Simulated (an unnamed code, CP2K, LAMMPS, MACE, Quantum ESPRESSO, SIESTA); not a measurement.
# Amorphous 62SiO2-38TiO2 (mol %) (96 atoms): relaxed, then solved by several programs

What does relaxation change in amorphous 62SiO2-38TiO2 (mol %) (96 atoms), and how far do other programs agree with plane waves on the relaxed cell?

All numbers are calculated, not measured.

**1. The structure**

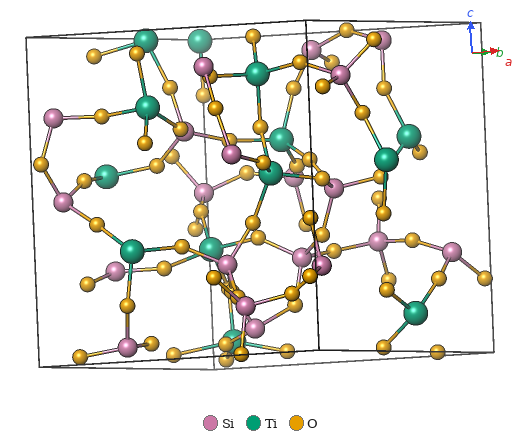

The cell (silicon pink, titanium teal, oxygen orange). Bonds to atoms that aren't drawn are left out. Some periodic images of atoms are drawn too.

The cell holds 96 atoms (20 Si, 12 Ti and 64 O), with edges of 11.07, 11.07 and 11.07 Å. Recipe: 96 atoms (20 Si, 12 Ti, 64 O) placed at random at 2.65 g/cm³, melted at 5000 K for 10 ps at fixed volume with the Morse and Coulomb pair potential with partial charges (Pedone, Malavasi, Menziani, Cormack and Segre, J. Phys. Chem. B 110, 11780 (2006)). Quenched from 5000 K to 300 K at 50 K/ps and fixed volume, held 5 ps, then minimised at fixed cell. Then the atoms were relaxed with MACE MP-0b3 medium in the fixed cell. Then the atoms were relaxed with CP2K double zeta, PBE.

**2. The relaxation**

CP2K double zeta (DZVP-MOLOPT-SR, GTH-PBE potentials, 640 Ry; k-points Γ) took 9 geometry steps and reached its thresholds. It started from the geometry that MACE MP-0b3 medium had relaxed.

```csv
,before,after
energy (meV/atom),0,-1.1
Si-O bonds under 2.08 Å,80 at 1.641 Å,80 at 1.643 Å
Ti-O bonds under 2.64 Å,51 at 1.863 Å,51 at 1.864 Å
```

Atoms moved by 0.02 Å r.m.s. and 0.05 Å at most, with the common shift taken off.

**3. Structure of the relaxed cell**

Density 2.65 g/cm³, 14.12 Å³ an atom.

Pair distribution functions g(r), in bins of 0.2 Å:

```csv
r (Å),total,O-O,O-Si,O-Ti,Si-Si,Si-Ti,Ti-Ti
1.60,3.49,0.00,12.55,0.00,0.00,0.00,0.00
1.80,1.61,0.00,0.00,9.63,0.00,0.00,0.00
2.00,0.09,0.00,0.00,0.51,0.00,0.00,0.00
2.20,0.00,0.00,0.00,0.00,0.00,0.00,0.00
2.40,0.06,0.04,0.00,0.23,0.00,0.00,0.00
2.60,1.37,3.06,0.00,0.10,0.00,0.00,0.00
2.80,1.31,2.83,0.05,0.09,0.67,0.00,0.00
3.00,0.83,1.50,0.27,0.00,1.48,0.48,0.00
3.20,0.79,0.80,0.29,0.27,3.49,3.04,0.00
3.40,1.05,0.68,1.02,0.97,0.00,4.94,3.28
3.60,0.75,0.63,1.10,0.86,0.00,0.33,0.56
3.80,1.15,0.64,1.92,1.49,0.74,0.64,1.00
4.00,1.02,0.61,1.44,1.54,1.52,0.41,0.46
4.20,1.19,0.76,1.77,1.69,0.46,0.77,0.85
4.40,1.15,0.83,1.35,1.71,1.11,0.81,1.94
4.60,1.07,0.95,1.08,1.13,1.52,1.38,1.07
4.80,1.08,1.25,0.82,0.97,1.17,1.27,1.31
5.00,1.03,1.42,0.57,0.68,1.62,0.90,0.89
5.20,1.03,1.44,0.67,0.57,1.40,0.76,0.55
5.40,0.97,1.21,0.76,0.63,0.92,1.08,1.27
```

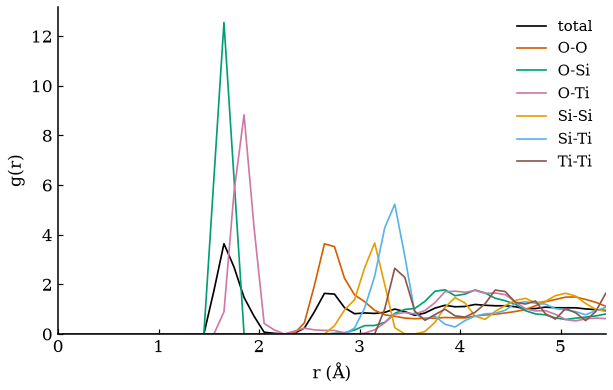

Pair distribution functions, lightly smoothed.

Bonds by pair of elements; cutoffs follow the first minimum of g(r), held within bounds set by covalent radii, and pairs that aren't listed don't count as bonded:

```csv
pair A-B,cutoff (Å),bonds,mean length (Å),spread (Å),shortest (Å),B about A,A about B
O-Si,2.08,80,1.64,0.015,1.62,1.25,4
O-Ti,2.64,51,1.86,0.131,1.75,0.797,4.25
```

How many atoms have how many bonded neighbours:

```csv
element,mean,2,3,4,5
O,2.05,61,3,0,0
Si,4,0,0,20,0
Ti,4.25,0,0,9,3
```

Bond angles (no mean is given where the spread exceeds 20°):

```csv
angle,count,mean (°),spread (°)
O-Si-O,120,110,5
O-Ti-O,84,108,16.9
Si-O-Ti,42,145,14.5
Si-O-Si,20,142,11.7
Ti-O-Ti,8,-,-
```

Oxygen atoms by the number of network formers (Si, P, Ge, B, Al, As, Ga) bound to them:

```csv
network formers bound to O,O atoms,per cent
0,4,6.2
1,40,62.5
2,20,31.2
```

Network units: each former by its oxygen neighbours and how many of them bridge to another former:

```csv
former,O neighbours,bridging O,atoms
Si,4,0,2
Si,4,1,5
Si,4,2,7
Si,4,3,3
Si,4,4,3
```

Bond length by coordination (bonds to H left out):

```csv
element,coordination,atoms,mean bond length (Å)
O,2,61,1.71
O,3,3,2.00
Ti,4,9,1.83
Ti,5,3,1.95
```

Rings of the network by King's shortest-path rule, up to 12 atoms, one path for each pair of neighbours; H, halogens, alkali and alkaline-earth atoms are left out, and the last column divides by all other atoms, bonded or not:

```csv
ring size (atoms),rings,per network atom
4,1,0.01
8,10,0.104
10,21,0.219
12,14,0.146
```

Counting bonds as in the table, 95 % of O atoms have 2, all Si atoms have 4 and 75 % of Ti atoms have 4 bonded neighbours. The O-Si-O angle averages 110° with a spread of 5°. Counting bonds to Si alone, not to Ti, 31 % of the oxygens join two of these atoms and 62 % one; 6 % join none. The commonest Si unit has 4 oxygens, 2 of them shared with other formers (7 of 20 atoms). Rings of 10 atoms are the most common (46 % of those counted); sizes run from 4 to 12, where the search stops.

**4. The plane-wave reference**

Quantum ESPRESSO 7.5: Kohn-Sham DFT, PBE, SSSP efficiency 1.3.0 pseudopotentials, plane waves. Its input for the relaxed cell:

```
&control
  calculation = 'scf'
  pseudo_dir = './pseudo'
  outdir = './tmp'
  disk_io = 'none'
  tprnfor = .true.
  tstress = .true.
/
&system
  ibrav = 0
  nat = 96
  ntyp = 3
  ecutwfc = 60
  ecutrho = 480
  nosym = .true.
  occupations = 'smearing'
  smearing = 'fd'
  degauss = 0.003675
/
&electrons
  conv_thr = 4.8e-07
  electron_maxstep = 100
  mixing_beta = 0.4
  mixing_mode = 'plain'
  diagonalization = 'david'
/
ATOMIC_SPECIES
Si 28.085 Si.upf
Ti 47.867 Ti.upf
O 15.999 O.upf
CELL_PARAMETERS angstrom
11.06660 0.00000 0.00000
0.00000 11.06660 0.00000
0.00000 0.00000 11.06660
ATOMIC_POSITIONS crystal
Si 0.59060 0.06195 0.88079
Si 0.27146 0.44810 0.70372
Si 0.78604 0.77257 0.95602
[... 91 atom lines left out ...]
O 0.49617 0.72329 0.82573
O 0.34025 0.31718 0.70657
K_POINTS gamma
```

It took 2.9 min on 8 MPI ranks of Arm Neoverse V2, shared host; peak memory 4.6 GiB.

**5. Side by side**

CPU times are from a shared host and are rough.

| level | basis or training data | k-points | own r.m.s. force (meV/Å) | difference from the reference (meV/Å) | pressure (GPa) | Kohn-Sham gap (eV) | CPU time | memory (GiB) |
| --- | --- | --- | --- | --- | --- | --- | --- | --- |
| QE, PBE | plane waves, SSSP efficiency, 60/480 Ry | Γ | 55 | - | -0.56 | 3.32 | 23 min | 4.6 |
| SIESTA DZP, PBE | DZP orbitals, shift 0.01 Ry, mesh 400 Ry | Γ | 226 | 213 | 0.77 | 3.09 | - | - |
| MACE MP-0b3 medium | trained on PBE(+U) plane-wave data | - | 88 | 82 | -0.24 | - | - | - |

The gap is the spacing of the highest filled and lowest empty Kohn-Sham level on the mesh; a dash marks partly filled levels, a spacing under 0.15 eV or a method without such levels.

**6. What came out**

Relaxation in the fixed cell lowers the energy by 1 meV/atom at its own level and moves atoms by up to 0.05 Å. The reference finds an r.m.s. force of 55 meV/Å there and a pressure of -0.56 GPa, at a geometry that CP2K double zeta made. Forces differ from the reference's by 82 meV/Å (MACE MP-0b3 medium) and 213 meV/Å (SIESTA DZP, PBE).

CP2K double zeta is at its own minimum here, so the reference's force is itself a measure of how the two differ. Pressures lie +0.3 GPa (MACE MP-0b3 medium) and +1.3 GPa (SIESTA DZP, PBE) from the reference's. The highest filled and lowest empty levels lie 3.32 eV apart in the reference, against 3.09 eV in SIESTA DZP, PBE. Counting bonds as in the table, 95 % of O atoms have 2, all Si atoms have 4 and 75 % of Ti atoms have 4 bonded neighbours. Rings of 10 atoms are the most common (46 % of those counted); sizes run from 4 to 12, where the search stops.

**Limits.** The density was set by the recipe and held. One sample of a disordered cell; defect or tail levels can set the gap. Gaps are read on the mesh, which holds the band edges only if they fold onto it, and semilocal functionals tend to put them under measured ones. The quench rate of 50 K/ps is many orders above laboratory rates, so the cell is likely richer in defects and strain than a real sample. The reference samples only Γ, in a cell whose shortest periodic width is 11 Å. The plane-wave runs aren't exact: their cutoffs and mesh weren't converged further here. SIESTA's automatically made basis is far from complete, and its potentials were converted by us (checked for H, C, O, Si, Ge and Ca alone). Where levels are smeared, the DFT runs use Fermi–Dirac occupations at 580 K (0.05 eV), and energies are free energies.

[Logs are printed without paths, hosts, clocks, repeated set-up lines and the standing remarks that a program may print on its own settings, such as how far it seeks lower states.]

[Hosts, paths, dates, database ids (printed as entryN), source tags and the programs' standing remarks are cut or masked in the printed files.]
